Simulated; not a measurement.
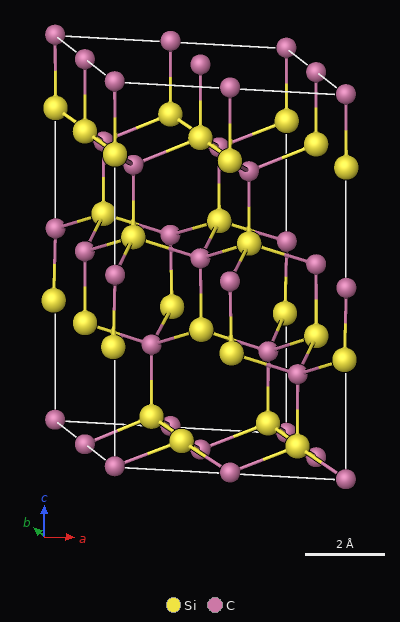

**Figure 1.** The starting structure (ball-and-stick view of the cell of the calculation, seen slightly off an axis).

Si16C15 (charge +1): geometry relaxation (part 1 of 3)

Si16C15 (defect cell, 31 atoms in the cell, total charge +1), computed with DFT PBEsol, scalar-relativistic, plane waves, PAW, spin-polarised.

The structure derives from a Materials Project entry. It belongs to a series of runs on one base structure; here: C vacancy (site b), charge +1, atoms relaxed at the host's cell, started again with a moment of 3 μB.

**The input**
```yaml
crystal:
  lattice:
    - [3.0780369007, -5.3313163111, 0.0]
    - [-6.1560738114, 5.8e-09, 0.0]
    - [0.0, 0.0, -10.0756978007]
  atoms:
    - { symbol: Si, position: [0.333048437, 0.1686542137, 0.0590235201], spin: 0.75 }
    - { symbol: Si, position: [0.8345814153, 0.1703156897, 0.0617849063] }
    - { symbol: Si, position: [0.3313033617, 0.6670245337, 0.0617935062] }
    - { symbol: Si, position: [0.8348297267, 0.6668496731, 0.0615636305] }
    - { symbol: Si, position: [0.166757081, 0.3348616788, 0.562617861] }
    - { symbol: Si, position: [0.6678958217, 0.3350991714, 0.5628088775] }
    - { symbol: Si, position: [0.166524145, 0.8337260662, 0.5628014775] }
    - { symbol: Si, position: [0.6670645042, 0.8345390533, 0.5610110093] }
    - { symbol: Si, position: [0.5056658248, 0.5087690235, 0.3124875224], spin: 0.75 }
    - { symbol: Si, position: [1.0008182724, 0.5008283979, 0.3139842528] }
    - { symbol: Si, position: [0.5049321965, 0.9967025667, 0.3131307231], spin: 0.75 }
    - { symbol: Si, position: [0.9927738462, 0.9959326403, 0.3125164517], spin: 0.75 }
    - { symbol: Si, position: [0.002252038, 0.0024746084, 0.8116732131] }
    - { symbol: Si, position: [0.4990050703, 0.0026105292, 0.8119251728] }
    - { symbol: Si, position: [0.0003440213, 0.5013069528, 0.8115503536] }
    - { symbol: Si, position: [0.4992048462, 0.499404912, 0.8116652663] }
    - { symbol: C, position: [0.8356821136, 0.1705003634, 0.2491696897] }
    - { symbol: C, position: [0.3311560626, 0.6659959108, 0.2491714754] }
    - { symbol: C, position: [0.8359573273, 0.6656920201, 0.2488966097] }
    - { symbol: C, position: [0.1670625189, 0.3346138418, 0.7505510907] }
    - { symbol: C, position: [0.6668399121, 0.3347309243, 0.7507409961] }
    - { symbol: C, position: [0.1668777408, 0.8348051428, 0.7507366923] }
    - { symbol: C, position: [0.6666828893, 0.8349575778, 0.7524656733] }
    - { symbol: C, position: [0.4994013663, 0.4989938127, 0.4992220855] }
    - { symbol: C, position: [1.0004492508, 0.5011735056, 0.5002282453] }
    - { symbol: C, position: [0.4991613518, 1.0024667033, 0.4993342278] }
    - { symbol: C, position: [1.0026060028, 1.0022055644, 0.4992377682] }
    - { symbol: C, position: [0.0005031039, 0.0016693389, 1.0022280825] }
    - { symbol: C, position: [0.4996085679, 0.0020090997, 1.0028676951] }
    - { symbol: C, position: [0.0003154116, 0.5013030265, 0.9990645479] }
    - { symbol: C, position: [0.5000206974, 0.501199194, 1.0022223199] }
  host:
    lattice:
      - [3.0780369057, -2.9e-09, 0.0]
      - [-1.5390184503, 2.6656581556, 0.0]
      - [0.0, 0.0, 10.0756978007]
    atoms:
      - { symbol: Si, position: [0.6666666667, 0.3333333333, 0.9378298189] }
      - { symbol: Si, position: [0.3333333333, 0.6666666667, 0.4378298189] }
      - { symbol: Si, position: [0.0, 0.0, 0.687897774] }
      - { symbol: Si, position: [0.0, 0.0, 0.187897774] }
      - { symbol: C, position: [0.6666666667, 0.3333333333, 0.7498180172] }
      - { symbol: C, position: [0.3333333333, 0.6666666667, 0.2498180172] }
      - { symbol: C, position: [0.0, 0.0, 0.50045339] }
      - { symbol: C, position: [0.0, 0.0, 0.00045339] }
total_charge: 1
basis:
  ecutwfc: 420
  xc_grid: 2
kpoints:
  mp_grid: { grid: [2, 2, 2], shift: [0.0, 0.0, 0.0] }
hamiltonian:
  xc: pbesol
scf:
  occupations: { method: gaussian, width: 0.01 }
output:
  forces: true
  stress: false
  eigenvalues: true
  populations: true
  charged_corrections:
    defect_position: [0.33333333, 0.16666667, 0.25018198]
    epsilon: [[10.4049, 0.0, 0.0], [0.0, 10.4049, 0.0], [0.0, 0.0, 11.1031]]
  write_density: true
  write_potential: true
  elf: true
  volumetric_format: npy
magnetization:
  spin_polarized: true
relax:
  adjacent_minimum: "off"
  f_tol: 0.025
  max_steps: 45
```

Machine: 4 threads of Intel Xeon (Granite Rapids), 192 GiB of memory available, shared host.

Command:
```bash
dft run input.yaml --threads 4 --pin off --max-ram 8192MiB --backend cpu --events-out ev --progress --plain --runs-dir out
```

**What the program printed**
```
Engine: dft, x86_64-unknown-linux-gnu
Pseudopotentials: kind: paw
Pseudopotential: Si, paw, valence charge 4, recommended cutoff 420 eV (normal), Si.paw
Pseudopotential: C, paw, valence charge 4, recommended cutoff 420 eV (normal), C.paw
Functional definition: PBEsol
  exchange = pbesol_x
  correlation = pbesol_c
Crystal: 31 atoms, lattice volume = 330.684 Å³
Basis set: ecut = 420 eV, 6483 PW (Γ), exchange–correlation on 90×90×144 points (8 copies of the dense FFT grid, shifted against one another)
Bands: 94, of which v1, the nominal top of the filled ones, is band 62 counted from 1 (61 counted from 0)
Symmetry: 1 space group operations
Space group: P1 (ITA 1), of the structure as read, at distance tolerance 6.9e-5 Å
Magnetic group: BNS 1.1 (UNI 1), of the structure as read, at distance tolerance 6.9e-5 Å
k-points: 8
Non-local potential: Si, projectors of the file, l = 0: 2, l = 1: 2, l = 2: 2
Non-local potential: C, projectors of the file, l = 0: 2, l = 1: 2, l = 2: 1
PAW form: soft (Blöchl's): semilocal exchange-correlation on the pseudo side does not see the compensation charge
PAW frozen core: Si, regenerated for the run's functional, and the local potential with it (the file was generated under x = pbe(κ = 0.804, μ = 0.2195149727645171), c = pbe(β = 0.06672455060314922))
PAW frozen core: C, regenerated for the run's functional, and the local potential with it (the file was generated under x = pbe(κ = 0.804, μ = 0.2195149727645171), c = pbe(β = 0.06672455060314922))
PAW one-centre angular grid: Si, 110 points (default); XC on 64 Gauss nodes
PAW one-centre angular grid: C, 110 points (default); XC on 64 Gauss nodes
Initial density: superposition of atomic densities (chi_scale 0.1, normalization cell)
Starting moments: Σ|m| = 3 μB on 4 of 31 sites
Initial wavefunctions: pseudopotential atomic-orbital guess
Functional: x = pbesol(κ = 0.804, μ = 0.12345679012345678), c = pbesol(β = 0.046)
SCF iter   1: F=—  HF=-13687.538182 eV  |F-HF|=—  |Δ(HF+E_count)|=         —  Δρ=7.50e-2 (↑7.47e-2 ↓7.50e-2)  dr2=9.51e1  dr2_m=1.27e-1  M=1.000 μB ∫|m|=1.156 μB  β_m=0.30  ethr=3.10e-3  ⟨swp⟩=6.0  Hψ=6881  notcnv=0  defer=160
preconditioner: auto → Resta (q_TF=auto, 2.314 Å⁻¹)  ε∞=4.2  [insulator: Δε(μ)=0.177 eV  Ē_g=12.670 eV  σ=0.010 eV  W_gap=1.00  n_scr=66 (ndim 8)  ℏωp=22.6 eV  f_vac=0.000  D(μ)=0.00/eV (n_scr^D=0)  ε∞_Penn≈4.2]
spin=Collinear: Resta preconditioning applied to the charge; magnetization (m = ρ↑ − ρ↓) channel mixes plain (no charge-response kernel on spin).
SCF iter   2: F=—  HF=-13667.023103 eV  |F-HF|=—  |Δ(HF+E_count)|=    2.05e1  Δρ=4.12e-2 (↑4.12e-2 ↓4.12e-2)  dr2=2.81e1  dr2_m=8.74e-2  M=0.543 μB ∫|m|=0.767 μB  β_m=0.30  ethr=3.10e-3  ⟨swp⟩=3.0  Hψ=2972  notcnv=0  defer=396
SCF iter   3: F=—  HF=-13658.859697 eV  |F-HF|=—  |Δ(HF+E_count)|=    8.16e0  Δρ=1.49e-2 (↑1.43e-2 ↓1.49e-2)  dr2=1.54e0  dr2_m=4.58e-2  M=0.500 μB ∫|m|=0.699 μB  β_m=0.30  ethr=3.10e-3  ⟨swp⟩=3.2  Hψ=2938  notcnv=0  defer=394
SCF iter   4: F=—  HF=-13658.525286 eV  |F-HF|=—  |Δ(HF+E_count)|=   3.34e-1  Δρ=4.64e-3 (↑4.20e-3 ↓4.64e-3)  dr2=1.08e-1  dr2_m=2.37e-2  M=0.500 μB ∫|m|=0.645 μB  β_m=0.30  ethr=1.25e-3  ⟨swp⟩=2.0  Hψ=1787  notcnv=0  defer=394
SCF iter   5: F=—  HF=-13658.544703 eV  |F-HF|=—  |Δ(HF+E_count)|=   1.94e-2  Δρ=2.35e-3 (↑2.33e-3 ↓2.35e-3)  dr2=1.22e-2  dr2_m=1.28e-2  M=0.500 μB ∫|m|=0.608 μB  β_m=0.30  ethr=8.79e-5  ⟨swp⟩=3.3  Hψ=2269  notcnv=0  defer=394
SCF iter   6: F=—  HF=-13658.555703 eV  |F-HF|=—  |Δ(HF+E_count)|=   1.10e-2  Δρ=1.63e-3 (↑1.55e-3 ↓1.63e-3)  dr2=2.25e-3  dr2_m=7.07e-3  M=0.500 μB ∫|m|=0.585 μB  β_m=0.30  ethr=9.89e-6  ⟨swp⟩=3.1  Hψ=2121  notcnv=0  defer=394
SCF iter   7: F=—  HF=-13658.562732 eV  |F-HF|=—  |Δ(HF+E_count)|=   7.03e-3  Δρ=1.17e-3 (↑1.16e-3 ↓1.17e-3)  dr2=4.65e-4  dr2_m=3.93e-3  M=0.500 μB ∫|m|=0.570 μB  β_m=0.30  ethr=1.83e-6  ⟨swp⟩=2.1  Hψ=2144  notcnv=0  defer=394
Mixer restart at iter 7: flushing history
spin-set hold released at iteration 7 (site moments contracting): the magnetisation degrees of freedom join the quasi-Newton model from the next iteration; the mixer history was flushed
SCF iter   8: F=—  HF=-13658.566330 eV  |F-HF|=—  |Δ(HF+E_count)|=   3.60e-3  Δρ=8.80e-4 (↑8.74e-4 ↓8.80e-4)  dr2=2.62e-4  dr2_m=2.21e-3  M=0.500 μB ∫|m|=0.561 μB  β_m=0.65  ethr=3.78e-7  ⟨swp⟩=2.1  Hψ=2127  notcnv=0  defer=394
SCF iter   9: F=—  HF=-13658.571185 eV  |F-HF|=—  |Δ(HF+E_count)|=   4.86e-3  Δρ=9.87e-5 (↑9.87e-5 ↓9.55e-5)  dr2=2.38e-5  dr2_m=2.58e-5  M=0.491 μB ∫|m|=0.535 μB  β_m=0.78  ethr=2.13e-7  ⟨swp⟩=3.3  Hψ=3096  notcnv=0  defer=394
SCF iter  10: F=—  HF=-13658.571214 eV  |F-HF|=—  |Δ(HF+E_count)|=   2.89e-5  Δρ=3.66e-5 (↑3.66e-5 ↓3.50e-5)  dr2=1.52e-6  dr2_m=3.62e-6  M=0.491 μB ∫|m|=0.535 μB  β_m=0.89  ethr=1.27e-8  ⟨swp⟩=21.8  Hψ=16273  notcnv=0
SCF iter  11: F=—  HF=-13658.571219 eV  |F-HF|=—  |Δ(HF+E_count)|=   4.69e-6  Δρ=6.24e-6 (↑6.24e-6 ↓6.12e-6)  dr2=3.75e-7  dr2_m=5.41e-8  M=0.490 μB ∫|m|=0.534 μB  β_m=0.85  ethr=1.24e-9  ⟨swp⟩=11.1  Hψ=10863  notcnv=0
SCF iter  12: F=-13658.571219 eV  HF=-13658.571219 eV  |F-HF|=1.52e-8  |Δ(HF+E_count)|=   4.73e-9  Δρ=2.16e-6 (↑1.94e-6 ↓2.16e-6)  dr2=3.38e-8  dr2_m=6.77e-9  M=0.490 μB ∫|m|=0.534 μB  ethr=3.05e-10  ⟨swp⟩=8.1  Hψ=8050  notcnv=0
SCF 1 converged in 12 iterations: F = -13658.571219 eV  dr2 = 3.38e-8
  greatest PAW one-centre occupation: 0.648 electrons in one spin orbital (limit 2), on the C atom at site 18 (counted from 0), in its partial waves of l = 0
relax step   1: F+E_penalty+E_count = -13658.57121887 eV  Δ(F+E_penalty+E_count) = +0.000e0 eV  max|allowed force component| = 6.458e-2 eV/Å  Δτ_max = 0.0000 Å  (12 SCF iters, dr2 threshold 1.56e-5 eV, accepted)
Initial density: handed on by an earlier stage of this run
Starting moments: Σ|m| = 3 μB on 4 of 31 sites; this step starts from the density that it was given
Initial wavefunctions: those handed on with the density
iter 1 solved again at ethr=1.57e-7 eV; its pass at ethr=3.10e-3 eV (dr2=1.93e-4 eV) is discarded
SCF iter   1: F=—  HF=-13658.571569 eV  |F-HF|=—  |Δ(HF+E_count)|=         —  Δρ=1.19e-4 (↑1.19e-4 ↓1.11e-4)  dr2=1.94e-4  dr2_m=4.26e-6  M=0.495 μB ∫|m|=0.538 μB  β_m=0.30  ethr=1.57e-7  ⟨swp⟩=2.0  Hψ=4214  notcnv=0  defer=383
preconditioner: auto → Resta (q_TF=auto, 2.314 Å⁻¹)  ε∞=4.8  [insulator: Δε(μ)=0.031 eV  Ē_g=11.627 eV  σ=0.010 eV  W_gap=0.97  n_scr=66 (ndim 8)  ℏωp=22.6 eV  f_vac=0.000  D(μ)=1.85/eV (n_scr^D=2)  ε∞_Penn≈4.8]
spin=Collinear: Resta preconditioning applied to the charge; magnetization (m = ρ↑ − ρ↓) channel mixes plain (no charge-response kernel on spin).
SCF iter   2: F=—  HF=-13658.571553 eV  |F-HF|=—  |Δ(HF+E_count)|=   1.60e-5  Δρ=8.15e-5 (↑8.15e-5 ↓7.46e-5)  dr2=7.70e-5  dr2_m=2.42e-6  M=0.495 μB ∫|m|=0.538 μB  β_m=0.56  ethr=1.57e-7  ⟨swp⟩=1.2  Hψ=1124  notcnv=0  defer=383
SCF iter   3: F=—  HF=-13658.571667 eV  |F-HF|=—  |Δ(HF+E_count)|=   1.15e-4  Δρ=2.01e-5 (↑2.01e-5 ↓1.79e-5)  dr2=3.24e-6  dr2_m=3.21e-7  M=0.496 μB ∫|m|=0.540 μB  β_m=0.65  ethr=6.26e-8  ⟨swp⟩=2.1  Hψ=1824  notcnv=0  defer=383
SCF iter   4: F=—  HF=-13658.571668 eV  |F-HF|=—  |Δ(HF+E_count)|=   2.38e-7  Δρ=6.07e-6 (↑5.22e-6 ↓6.07e-6)  dr2=1.84e-7  dr2_m=5.74e-8  M=0.496 μB ∫|m|=0.540 μB  β_m=0.75  ethr=2.64e-9  ⟨swp⟩=2.0  Hψ=1973  notcnv=0  defer=383
iter 5 did not close the SCF: its close was put off for a magnetic moment that had not settled (scf_convergence_deferred on its scf_iter line)
SCF iter   5: F=-13658.571668 eV  HF=-13658.571668 eV  |F-HF|=1.79e-8  |Δ(HF+E_count)|=   1.68e-7  Δρ=2.55e-6 (↑1.82e-6 ↓2.55e-6)  dr2=1.90e-8  dr2_m=1.14e-8  M=0.496 μB ∫|m|=0.540 μB  β_m=0.88  ethr=8.13e-11  ⟨swp⟩=13.6  Hψ=10419  notcnv=0
iter 6 did not close the SCF: its close was put off for a magnetic moment that had not settled (scf_convergence_deferred on its scf_iter line)
SCF iter   6: F=-13658.571668 eV  HF=-13658.571668 eV  |F-HF|=8.20e-10  |Δ(HF+E_count)|=   3.94e-8  Δρ=7.23e-7 (↑6.52e-7 ↓7.23e-7)  dr2=3.82e-9  dr2_m=9.04e-10  M=0.497 μB ∫|m|=0.541 μB  β_m=0.91  ethr=1.54e-11  ⟨swp⟩=5.9  Hψ=7590  notcnv=0
SCF iter   7: F=-13658.571668 eV  HF=-13658.571668 eV  |F-HF|=1.56e-10  |Δ(HF+E_count)|=   2.52e-9  Δρ=2.50e-7 (↑2.04e-7 ↓2.50e-7)  dr2=4.65e-10  dr2_m=8.54e-11  M=0.497 μB ∫|m|=0.541 μB  ethr=3.10e-12  ⟨swp⟩=5.1  Hψ=7174  notcnv=0
SCF 2 converged in 7 iterations: F = -13658.571668 eV  dr2 = 4.65e-10
relax step   2: F+E_penalty+E_count = -13658.57166774 eV  Δ(F+E_penalty+E_count) = -4.489e-4 eV  max|allowed force component| = 4.329e-2 eV/Å  Δτ_max = 0.0048 Å  (7 SCF iters, accepted)
SCF iter   1: F=—  HF=-13658.571777 eV  |F-HF|=—  |Δ(HF+E_count)|=         —  Δρ=1.08e-4 (↑1.06e-4 ↓1.08e-4)  dr2=1.77e-4  dr2_m=2.41e-6  M=0.499 μB ∫|m|=0.543 μB  β_m=0.30  ethr=1.30e-6  ⟨swp⟩=3.0  Hψ=3071  notcnv=0  defer=383
preconditioner: auto → Resta (q_TF=auto, 2.314 Å⁻¹)  ε∞=4.8  [insulator: Δε(μ)=0.040 eV  Ē_g=11.628 eV  σ=0.010 eV  W_gap=0.99  n_scr=66 (ndim 8)  ℏωp=22.6 eV  f_vac=0.000  D(μ)=0.39/eV (n_scr^D=0)  ε∞_Penn≈4.8]
spin=Collinear: Resta preconditioning applied to the charge; magnetization (m = ρ↑ − ρ↓) channel mixes plain (no charge-response kernel on spin).
SCF iter   2: F=—  HF=-13658.571752 eV  |F-HF|=—  |Δ(HF+E_count)|=   2.47e-5  Δρ=7.36e-5 (↑7.24e-5 ↓7.36e-5)  dr2=6.89e-5  dr2_m=1.39e-6  M=0.499 μB ∫|m|=0.543 μB  β_m=0.57  ethr=1.44e-7  ⟨swp⟩=1.0  Hψ=1744  notcnv=0  defer=383
SCF iter   3: F=—  HF=-13658.571879 eV  |F-HF|=—  |Δ(HF+E_count)|=   1.27e-4  Δρ=1.44e-5 (↑1.40e-5 ↓1.44e-5)  dr2=1.50e-6  dr2_m=1.29e-7  M=0.499 μB ∫|m|=0.544 μB  β_m=0.68  ethr=5.60e-8  ⟨swp⟩=2.0  Hψ=1848  notcnv=0  defer=383
SCF iter   4: F=—  HF=-13658.571879 eV  |F-HF|=—  |Δ(HF+E_count)|=   1.82e-7  Δρ=3.67e-6 (↑3.67e-6 ↓3.36e-6)  dr2=1.04e-7  dr2_m=1.45e-8  M=0.499 μB ∫|m|=0.544 μB  β_m=0.75  ethr=1.22e-9  ⟨swp⟩=2.0  Hψ=1949  notcnv=0  defer=383
iter 5 did not close the SCF: its close was put off for a magnetic moment that had not settled (scf_convergence_deferred on its scf_iter line)
SCF iter   5: F=-13658.571879 eV  HF=-13658.571879 eV  |F-HF|=1.24e-9  |Δ(HF+E_count)|=   3.66e-8  Δρ=9.63e-7 (↑9.63e-7 ↓9.29e-7)  dr2=6.16e-9  dr2_m=1.41e-9  M=0.499 μB ∫|m|=0.544 μB  β_m=0.84  ethr=8.13e-11  ⟨swp⟩=13.0  Hψ=9588  notcnv=0
SCF iter   6: F=-13658.571879 eV  HF=-13658.571879 eV  |F-HF|=5.46e-11  |Δ(HF+E_count)|=   4.02e-9  Δρ=2.56e-7 (↑2.31e-7 ↓2.56e-7)  dr2=5.01e-10  dr2_m=8.79e-11  M=0.499 μB ∫|m|=0.544 μB  ethr=5.01e-12  ⟨swp⟩=5.2  Hψ=7215  notcnv=0
SCF 3 converged in 6 iterations: F = -13658.571879 eV  dr2 = 5.01e-10
relax step   3: F+E_penalty+E_count = -13658.57187891 eV  Δ(F+E_penalty+E_count) = -2.112e-4 eV  max|allowed force component| = 8.168e-3 eV/Å  Δτ_max = 0.0045 Å  (6 SCF iters, accepted)
```

Run time: the PBEsol relaxation behind this (31 atoms in its input) took 28 s on 4 threads of Intel Xeon 6975P-C (Granite Rapids). The machine was shared, so the time is rough. The program was a development build.
